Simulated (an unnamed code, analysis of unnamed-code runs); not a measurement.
## LiF (Fm-3m): V_F (F centre), q = −1

One charge state (−1) of a vacancy in LiF (Fm-3m), run in a cell of 64 host atoms with 1 F taken out.

Main program and level: unnamed code; plane-wave PAW DFT, r2SCAN; relaxation and single points of a defect supercell at fixed charge in a uniform background.

## (1) Starting point

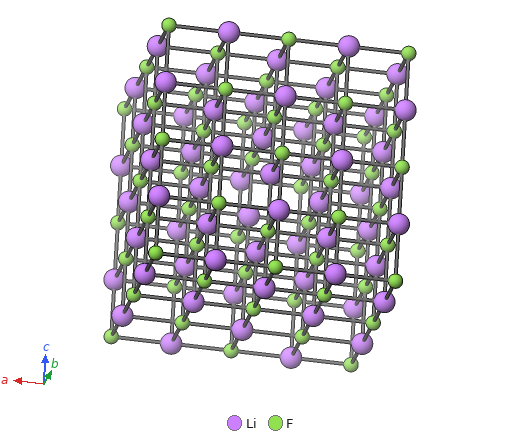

Start, viewed from a free direction; lithium purple, fluorine green. Some periodic images of atoms are drawn too.

The cell holds 63 atoms: 32 Li and 31 F. Its edges and angles: a = 7.979 Å, b = 7.979 Å, c = 7.979 Å, α = 90.0°, β = 90.0°, γ = 90.0°. It derives from LiF (space group Fm-3m). Nearest the centre at fractional (0.250, 0.500, 0.500): Li28 at 1.99 Å, Li27 at 1.99 Å, Li25 at 1.99 Å, Li19 at 1.99 Å, Li12 at 1.99 Å, Li56 at 1.99 Å, F31 at 2.82 Å, F29 at 2.82 Å. The cell carries charge −1.

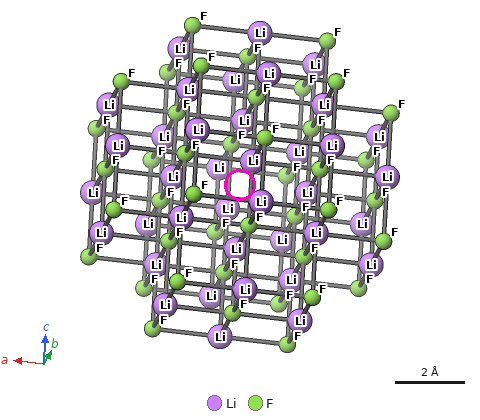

The atoms within 5 Å of the centre. A ring marks the centre wherever it is empty.

Screening for the image-charge correction: ε∞ = 2.09, ε0 = 9.00, computed on the host (DFPT, PBEsol, on the r2SCAN cell), and a cell off the functional's own equilibrium shifts the ionic part.

The cell's shortest repeat is 8.0 Å.

## (2) Relaxation, r2SCAN

Each atom starts 0.05 Å or so off its site in a random direction: a symmetric start keeps its symmetry, and would miss off-centre moves and Jahn–Teller distortions. Forces are taken at the zone centre alone. The cell holds 1 electron more than the neutral one, with a uniform background that keeps it neutral on the whole.

qm1.relax_smeared/input.yaml reads:

```yaml
crystal:
  lattice:
    - [7.97926893, 0.0, 0.0]
    - [0.0, 7.97926893, 0.0]
    - [0.0, 0.0, 7.97926893]
  atoms:
    - { symbol: Li, position: [0.0, 0.0, 0.0] }
    - { symbol: Li, position: [0.0, 0.25, 0.25] }
    - { symbol: Li, position: [0.25, 0.0, 0.25] }
    - { symbol: Li, position: [0.25, 0.25, 0.0] }
    - { symbol: F, position: [0.0, 0.0, 0.25] }
    - { symbol: F, position: [0.0, 0.25, 0.0] }
    - { symbol: F, position: [0.25, 0.0, 0.0] }
    - { symbol: F, position: [0.25, 0.25, 0.25] }
    - { symbol: Li, position: [0.0, 0.0, 0.5] }
    - { symbol: Li, position: [0.0, 0.25, 0.75] }
    - { symbol: Li, position: [0.25, 0.0, 0.75] }
    - { symbol: Li, position: [0.25, 0.25, 0.5] }
    - { symbol: F, position: [0.0, 0.0, 0.75] }
    - { symbol: F, position: [0.0, 0.25, 0.5] }
    - { symbol: F, position: [0.25, 0.0, 0.5] }
    - { symbol: F, position: [0.25, 0.25, 0.75] }
    - { symbol: Li, position: [0.0, 0.5, 0.0] }
    - { symbol: Li, position: [0.0, 0.75, 0.25] }
    - { symbol: Li, position: [0.25, 0.5, 0.25] }
    - { symbol: Li, position: [0.25, 0.75, 0.0] }
    - { symbol: F, position: [0.0, 0.5, 0.25] }
    - { symbol: F, position: [0.0, 0.75, 0.0] }
    - { symbol: F, position: [0.25, 0.5, 0.0] }
    - { symbol: F, position: [0.25, 0.75, 0.25] }
    - { symbol: Li, position: [0.0, 0.5, 0.5] }
    - { symbol: Li, position: [0.0, 0.75, 0.75] }
    - { symbol: Li, position: [0.25, 0.5, 0.75] }
    - { symbol: Li, position: [0.25, 0.75, 0.5] }
    - { symbol: F, position: [0.0, 0.5, 0.75] }
    - { symbol: F, position: [0.0, 0.75, 0.5] }
    - { symbol: F, position: [0.25, 0.75, 0.75] }
    - { symbol: Li, position: [0.5, 0.0, 0.0] }
    - { symbol: Li, position: [0.5, 0.25, 0.25] }
    - { symbol: Li, position: [0.75, 0.0, 0.25] }
    - { symbol: Li, position: [0.75, 0.25, 0.0] }
    - { symbol: F, position: [0.5, 0.0, 0.25] }
    - { symbol: F, position: [0.5, 0.25, 0.0] }
    - { symbol: F, position: [0.75, 0.0, 0.0] }
    - { symbol: F, position: [0.75, 0.25, 0.25] }
    - { symbol: Li, position: [0.5, 0.0, 0.5] }
    - { symbol: Li, position: [0.5, 0.25, 0.75] }
    - { symbol: Li, position: [0.75, 0.0, 0.75] }
    - { symbol: Li, position: [0.75, 0.25, 0.5] }
    - { symbol: F, position: [0.5, 0.0, 0.75] }
    - { symbol: F, position: [0.5, 0.25, 0.5] }
    - { symbol: F, position: [0.75, 0.0, 0.5] }
    - { symbol: F, position: [0.75, 0.25, 0.75] }
    - { symbol: Li, position: [0.5, 0.5, 0.0] }
    - { symbol: Li, position: [0.5, 0.75, 0.25] }
    - { symbol: Li, position: [0.75, 0.5, 0.25] }
    - { symbol: Li, position: [0.75, 0.75, 0.0] }
    - { symbol: F, position: [0.5, 0.5, 0.25] }
    - { symbol: F, position: [0.5, 0.75, 0.0] }
    - { symbol: F, position: [0.75, 0.5, 0.0] }
    - { symbol: F, position: [0.75, 0.75, 0.25] }
    - { symbol: Li, position: [0.5, 0.5, 0.5] }
    - { symbol: Li, position: [0.5, 0.75, 0.75] }
    - { symbol: Li, position: [0.75, 0.5, 0.75] }
    - { symbol: Li, position: [0.75, 0.75, 0.5] }
    - { symbol: F, position: [0.5, 0.5, 0.75] }
    - { symbol: F, position: [0.5, 0.75, 0.5] }
    - { symbol: F, position: [0.75, 0.5, 0.5] }
    - { symbol: F, position: [0.75, 0.75, 0.75] }
  host:
    repeats: [2, 2, 2]
    atoms:
      - { symbol: Li, position: [0.0, 0.0, 0.0] }
      - { symbol: Li, position: [0.0, 0.5, 0.5] }
      # ... 6 more atoms of the perfect host
total_charge: -1
basis:
  ecutwfc: 500
  xc_grid: 2
hamiltonian:
  xc: r2scan
kpoints:
  mp_grid: { grid: [1, 1, 1] }
scf:
  occupations: { method: fermi_dirac, width: 0.01 }
  max_iter: 60
output:
  forces: true
  charged_corrections:
    epsilon: 2.09
    static_epsilon: 9.0
    defect_position: [0.25, 0.5, 0.5]
relax:
  f_tol: 0.01
  max_steps: 80
  random_displacement: { amplitude: 0.05, seed: 203 }
checkpoint:
  write: "../qm1.relax_smeared.run"
  compress: false
  write_wavefunctions: true
  write_every: 100000
```

Launch:

```
$ dft run input.yaml --threads 4 --pin off --max-ram 14131MiB --backend cpu --events-out ev --progress --plain --runs-dir out
```

Numbers of over 12 decimals in the logs are rounded to 6 here.

Log:

```text
[... repeated set-up lines and file paths are left out, and long positions are rounded to six places ...]
Engine: dft, aarch64-unknown-linux-gnu
Pseudopotentials: kind: paw
Pseudopotential: Li, paw, valence charge 3, recommended cutoff 500 eV (meta_gga), Li.paw
Pseudopotential: F, paw, valence charge 7, recommended cutoff 500 eV (meta_gga), F.paw
Functional definition: r2SCAN
  parameter k0 = 0.174
  parameter k1 = 0.065
  parameter a1 = 4.9479
  exchange = r2scan_x(k0 = k0, k1 = k1, a1 = a1)
  correlation = r2scan_c
Crystal: 63 atoms, lattice volume = 508.030 Å³
Basis set: ecut = 500 eV, 12965 PW (Γ), exchange–correlation on 120×120×120 points (8 copies of the dense FFT grid, shifted against one another)
Bands: 220, of which v1, the nominal top of the filled ones, is band 157 counted from 1 (156 counted from 0)
Symmetry: 1 space group operations
k-points: 1
Non-local potential: Li, projectors of the file, l = 0: 3, l = 1: 2, l = 2: 1
Non-local potential: F, projectors of the file, l = 0: 2, l = 1: 2, l = 2: 1
PAW form: soft (Blöchl's): semilocal exchange-correlation on the pseudo side does not see the compensation charge
PAW frozen core: F, regenerated for the run's functional (the file was generated under x = pbe(κ = 0.804, μ = 0.219515), c = pbe(β = 0.066725))
PAW one-centre angular grid: Li, 302 points (default); XC on 327 of its mesh's 2665 points in the sphere
PAW one-centre angular grid: F, 302 points (default); XC on 160 Gauss nodes
Initial density: superposition of atomic densities (neutral atoms scaled as one to the charged cell's electrons: chi_scale 0, normalization atom), corrected by the library's trained network
Initial wavefunctions: pseudopotential atomic-orbital guess
Functional: x = r2scan, c = r2scan; τ floored in thin density (d = 2e-4 eV/Å³)
SCF iter   1: F=—  HF=-31762.852023 eV  |F-HF|=—  |Δ(HF+E_count)|=         —  Δρ=1.45e-2  dr2=4.42e0  dr2_τ=8.86e-1  ethr=1.77e-3  ⟨swp⟩=5.0  Hψ=860  notcnv=0  defer=40
preconditioner: auto → Resta (q_TF=auto, 2.518 Å⁻¹)  ε∞=2.8  [insulator: Δε(μ)=4.273 eV  Ē_g=16.931 eV  σ=0.010 eV  W_gap=1.00  n_scr=146 (ndim 8)  ℏωp=22.6 eV  f_vac=0.000  D(μ)=0.00/eV (n_scr^D=0)  ε∞_Penn≈2.8]
SCF iter   2: F=—  HF=-31763.305505 eV  |F-HF|=—  |Δ(HF+E_count)|=   4.53e-1  Δρ=8.57e-3  dr2=1.72e0  dr2_τ=5.55e-3  ethr=1.41e-3  ⟨swp⟩=2.0  Hψ=262  notcnv=0  defer=55
SCF iter   3: F=—  HF=-31762.711081 eV  |F-HF|=—  |Δ(HF+E_count)|=   5.94e-1  Δρ=5.90e-3  dr2=1.17e-1  dr2_τ=1.17e-2  ethr=5.48e-4  ⟨swp⟩=2.0  Hψ=387  notcnv=0  defer=58
SCF iter   4: F=—  HF=-31762.681230 eV  |F-HF|=—  |Δ(HF+E_count)|=   2.99e-2  Δρ=1.15e-3  dr2=8.22e-3  dr2_τ=5.55e-4  ethr=3.74e-5  ⟨swp⟩=2.0  Hψ=319  notcnv=0  defer=58
SCF iter   5: F=—  HF=-31762.683473 eV  |F-HF|=—  |Δ(HF+E_count)|=   2.24e-3  Δρ=4.22e-4  dr2=3.71e-3  dr2_τ=2.85e-5  ethr=2.62e-6  ⟨swp⟩=3.0  Hψ=265  notcnv=0  defer=58
SCF iter   6: F=—  HF=-31762.682522 eV  |F-HF|=—  |Δ(HF+E_count)|=   9.51e-4  Δρ=9.70e-5  dr2=3.64e-5  dr2_τ=3.39e-6  ethr=1.18e-6  ⟨swp⟩=3.0  Hψ=299  notcnv=0  defer=58
SCF iter   7: F=—  HF=-31762.682387 eV  |F-HF|=—  |Δ(HF+E_count)|=   1.35e-4  Δρ=4.68e-5  dr2=2.06e-5  dr2_τ=5.74e-7  ethr=1.16e-8  ⟨swp⟩=2.0  Hψ=344  notcnv=0  defer=58
SCF iter   8: F=-31762.682382 eV  HF=-31762.682382 eV  |F-HF|=3.63e-8  |Δ(HF+E_count)|=   5.31e-6  Δρ=9.07e-6  dr2=4.22e-7  dr2_τ=3.27e-8  ethr=7.96e-10  ⟨swp⟩=2.0  Hψ=613  notcnv=0
SCF 1 converged in 8 iterations: F = -31762.682382 eV  dr2 = 4.22e-7
  greatest PAW one-centre occupation: 0.999 electrons in one spin orbital (limit 2), on the Li atom at site 56 (counted from 0), in its partial waves of l = 0
relax step   1: F+E_penalty+E_count = -31762.68238170 eV  Δ(F+E_penalty+E_count) = +0.000e0 eV  max|allowed force component| = 9.212e-1 eV/Å  Δτ_max = 0.0000 Å  (8 SCF iters, dr2 threshold 2.50e-6 eV, accepted)
[... the SCF cycles and remarks between the steps are left out from here to the last step ...]
relax step   2: F+E_penalty+E_count = -31763.36871154 eV  Δ(F+E_penalty+E_count) = -6.863e-1 eV  max|allowed force component| = 5.181e-1 eV/Å  Δτ_max = 0.0719 Å  (6 SCF iters, dr2 threshold 5.30e-5 eV, accepted)
relax step   3: F+E_penalty+E_count = -31763.72549073 eV  Δ(F+E_penalty+E_count) = -3.568e-1 eV  max|allowed force component| = 1.431e-1 eV/Å  Δτ_max = 0.0934 Å  (7 SCF iters, dr2 threshold 1.68e-5 eV, accepted)
relax step   4: F+E_penalty+E_count = -31763.74558286 eV  Δ(F+E_penalty+E_count) = -2.009e-2 eV  max|allowed force component| = 6.571e-3 eV/Å  Δτ_max = 0.0233 Å  (6 SCF iters, dr2 threshold 1.56e-6 eV, accepted)
iter 1 solved again at ethr=4.54e-11 eV; its pass at ethr=3.10e-3 eV (dr2=1.43e-7 eV) is discarded
SCF iter   1: F=—  HF=-31763.745583 eV  |F-HF|=—  |Δ(HF+E_count)|=         —  Δρ=6.79e-6  dr2=1.43e-7  dr2_τ=1.76e-8  ethr=4.54e-11  ⟨swp⟩=1.0  Hψ=610  notcnv=0  defer=55
SCF iter   2: F=-31763.745583 eV  HF=-31763.745583 eV  |F-HF|=2.37e-9  |Δ(HF+E_count)|=   1.25e-9  Δρ=2.78e-6  dr2=3.11e-8  dr2_τ=4.82e-9  ethr=3.18e-11  ⟨swp⟩=2.0  Hψ=514  notcnv=0
SCF 5 converged in 2 iterations: F = -31763.745583 eV  dr2 = 3.11e-8
relax step   5: F+E_penalty+E_count = -31763.74558291 eV  Δ(F+E_penalty+E_count) = -4.702e-8 eV  max|allowed force component| = 6.573e-3 eV/Å  Δτ_max = 0.0000 Å  (2 SCF iters, accepted)
NSCF: frozen V_eff on 1 k-points
the band table was solved once a step of the walk had ended and its energy, with any forces and stress, was formed, with the checks that follow a solve (973 applications of the Hamiltonian). They found nothing against the state; [...]
iter 1 solved again at ethr=9.91e-12 eV; its pass at ethr=3.10e-3 eV (dr2=3.11e-8 eV) is discarded
SCF iter   1: F=—  HF=-31763.745583 eV  |F-HF|=—  |Δ(HF+E_count)|=         —  Δρ=2.78e-6  dr2=3.11e-8  dr2_τ=4.82e-9  ethr=9.91e-12  ⟨swp⟩=1.0  Hψ=610  notcnv=0
SCF iter   2: F=-31763.745583 eV  HF=-31763.745583 eV  |F-HF|=4.98e-10  |Δ(HF+E_count)|=   6.19e-9  Δρ=1.70e-6  dr2=1.28e-8  dr2_τ=1.37e-9  ethr=9.91e-12  ⟨swp⟩=3.0  Hψ=382  notcnv=0
SCF 6 converged in 2 iterations: F = -31763.745583 eV  dr2 = 1.28e-8
NSCF: frozen V_eff on 1 k-points
the band table was solved once a step of the walk had ended and its energy, with any forces and stress, was formed, with the checks that follow a solve (743 applications of the Hamiltonian). They found nothing against the state; [...]
SCF converged after 2 iterations
Free energy (F): -31763.745583 eV
Harris-Foulkes:  -31763.745583 eV  (|F-HF|=4.98e-10)
Internal energy: -31763.745583 eV  (E = F + TS)
E sigma→0 (E₀):  -31763.745583 eV
Fermi energy:    9.448446 eV
--- Per-component energies (eV) ---
  E_band       = -4045.246383
  E_kinetic    = 7246.648362
  E_local      = -20406.525611  (includes V_loc(G=0)·N_el)
  E_nonlocal   = 1199.250818
  E_hartree    = 7223.617750
  E_xc         = -2844.417690
  E_vxc        = -4159.258289  (∫ρ·V_xc dr)
  E_paw        = -7001.594921  (= ΣΔE_a)
  E_vpaw       = -2673.103503  (= ΣTr[D̂ρ^β])
  E_aug_tail   = 0.034077  (compensation charges beyond the density's cutoff)
  E_vtau       = 300.471033  (kinetic-family band-sum trace: ∫τ·v_τ [+ j·A + Jᵃ·Aᵃ] dr)
  E_ewald      = -17179.785230
  E_core_change = -0.973137  (= ΣΔE_core)
  E_smearing   = -0.000000  (= −TS)
  E_closure    = 0.000000  (closes the sum)
  E_deformation_potential = -15.836119  (in the stress; not in F)
  Σ components = -31763.745583   (vs F -31763.745583, Δ=0.00e0)
--- Forces (eV/Å), atoms counted from 1 ---
  atom   1  Li     0.00177801     0.00008035    -0.00151768
  atom   2  Li     0.00349421     0.00628567     0.00427513
  [... 9 atoms left out ...]
  atom  12  Li    -0.00490830     0.00317324     0.00156567
  [... 6 atoms left out ...]
  atom  19  Li    -0.00318530     0.00118575     0.00270979
  [... 4 atoms left out ...]
  atom  24  F      0.00224887    -0.00224259     0.00377057
  atom  25  Li     0.00312006     0.00064861     0.00009694
  [... 1 atom left out ...]
  atom  27  Li    -0.00420820     0.00100672    -0.00145564
  atom  28  Li    -0.00345783    -0.00431142    -0.00176527
  atom  29  F      0.00206084    -0.00051167    -0.00086044
  [... 1 atom left out ...]
  atom  31  F      0.00221353    -0.00283837    -0.00189589
  [... 24 atoms left out ...]
  atom  56  Li    -0.00276912    -0.00157506     0.00072877
  [... 4 atoms left out ...]
  atom  61  F     -0.00122243    -0.00104326     0.00073057
  [... 2 atoms left out ...]
  max |Σ_I F_I| component: 2.19e-3 eV/Å
--- Charged-cell corrections in eV (Makov–Payne, q = -1.000 e, ε = 9.000) ---
  F (periodic)     = -31763.745583  (uncorrected; the corrections below are reported, never added to it)
  E_corr1          = +0.284460  (monopole, q²α_M/2εL)
  F Makov-Payne    = -31763.461123  (F + E_corr1; no measured alignment; for a localised charge, not one spread in a band: unchecked)
  no potential alignment in this run, which stands beside a crystal: run the host's input off dft write-host-input, and read the two finished runs by dft place-levels (neither reads a slab, a wire or a sheet, whose cell leaves a vacuum)
--- Band table (eV) ---
  k-point 0: bands = ["-41.5460", "-41.5192", "-41.5191", "-41.5188", [... 212 left out ...] "19.2412", "19.4803", "19.4804", "19.4805"]
--- Relaxed structure (5 steps of the walk, 5 accepted, 0 SCFs on fresh bases) ---
  F+E_penalty+E_count = -31763.74558291 eV   max|allowed force component| = 6.573e-3 eV/Å
  atoms:
    - { symbol: Li, position: [0.001019, 0.000226, -0.000302] }
    - { symbol: Li, position: [0.001511, 0.251495, 0.250954] }
    [... 9 atoms left out ...]
    - { symbol: Li, position: [0.250333, 0.259610, 0.499620] }
    [... 6 atoms left out ...]
    - { symbol: Li, position: [0.250213, 0.500221, 0.259005] }
    [... 4 atoms left out ...]
    - { symbol: F, position: [0.250145, 0.757424, 0.242448] }
    - { symbol: Li, position: [0.009593, 0.500162, 0.499701] }
    [... 1 atom left out ...]
    - { symbol: Li, position: [0.250265, 0.500159, 0.740283] }
    - { symbol: Li, position: [0.250219, 0.740894, 0.499803] }
    - { symbol: F, position: [-0.006956, 0.500253, 0.756753] }
    [... 1 atom left out ...]
    - { symbol: F, position: [0.250142, 0.757413, 0.756751] }
    [... 24 atoms left out ...]
    - { symbol: Li, position: [0.490905, 0.500352, 0.499607] }
    [... 4 atoms left out ...]
    - { symbol: F, position: [0.507315, 0.757379, 0.499582] }
    [... 2 atoms left out ...]
```

It took 27 s on 4 threads of Arm Neoverse V2, shared host; peak memory 0.84 GiB; 1.7 min of CPU time.

Relaxation path:

```
step  energy less that of the first step (eV)  largest force component (eV/Å)
   1                                   0.0000                          0.9212
   2                                  -0.6863                          0.5181
   3                                  -1.0431                          0.1431
   4                                  -1.0632                          0.0066
   5                                  -1.0632                          0.0066
```

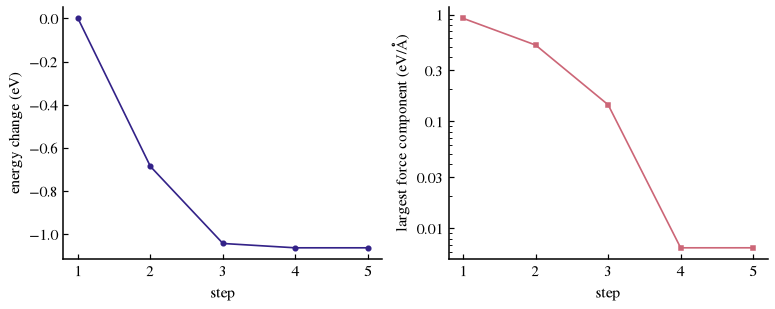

Energy and largest force along the relaxation.

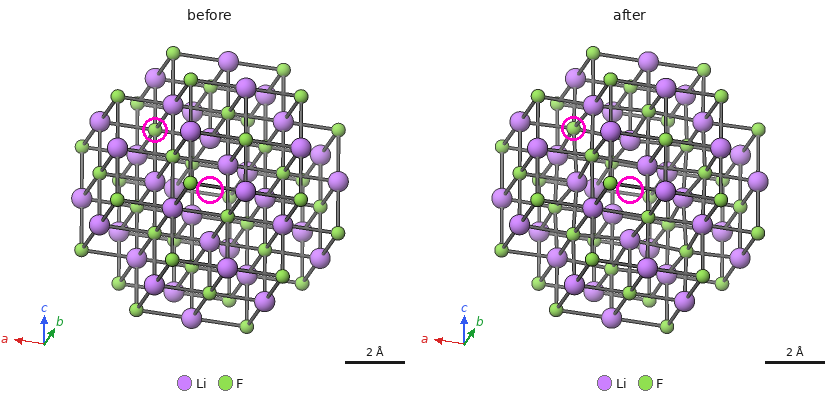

Before and after: the atoms that start within 5 Å of the centre. F60, which moves most, is ringed if it is among them. A ring with no atom in it marks the empty centre.

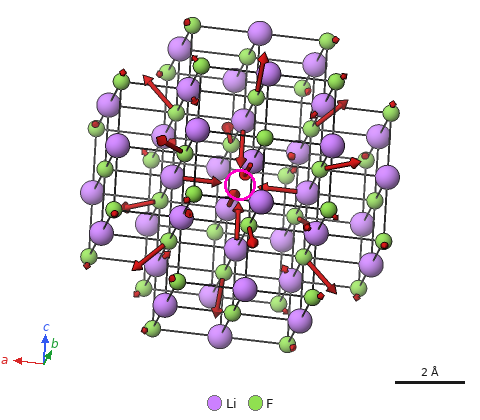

Displacements in the relaxation from the typed sites near the centre, exaggerated, the mean shift taken out; the longest in the cell stands for 0.08 Å. A ring marks the centre wherever it is empty.

The atoms that moved most (Å, from the sites as typed, ahead of the random displacement, the mean shift of all atoms taken out):

```
atom     dx      dy      dz  length
 F60  0.057   0.000   0.058   0.081
 F45  0.057  -0.058   0.000   0.081
 F24  0.000   0.057  -0.057   0.081
 F52  0.057   0.000  -0.058   0.081
 F16  0.000  -0.057   0.057   0.081
  F8  0.000  -0.057  -0.057   0.081
 F61  0.057   0.057  -0.001   0.081
 F31  0.000   0.057   0.057   0.080
```

The largest force component ends at 0.0066 eV/Å, within the tolerance of 0.01 eV/Å. The energy fell by 1.06 eV, counted from the randomly displaced start.

Neighbours of the ideal centre at the end:

```
atom  distance (Å)
Li27         1.917
Li12         1.918
Li25         1.918
Li28         1.922
Li56         1.922
Li19         1.923
 F14         2.898
 F29         2.898
 F16         2.898
 F31         2.901
 F30         2.901
 F60         2.901
 F45         2.902
 F21         2.902
  F8         2.902
 F61         2.904
```

(Continued in part 2 of 2.)

[Logs are printed without paths, hosts, clocks, repeated set-up lines and the standing remarks that a program may print on its own settings, such as how far it seeks lower states.]

[Hosts, paths, dates, database ids (printed as entryN), source tags and the programs' standing remarks are cut or masked in the printed files.]

[A defect's name tells the site on which it was built; relaxed atoms can leave that site.]

[For some hosts the program warned that the k-mesh of the response run may be too coarse for force constants and the static dielectric constant; such warnings are not shown here.]
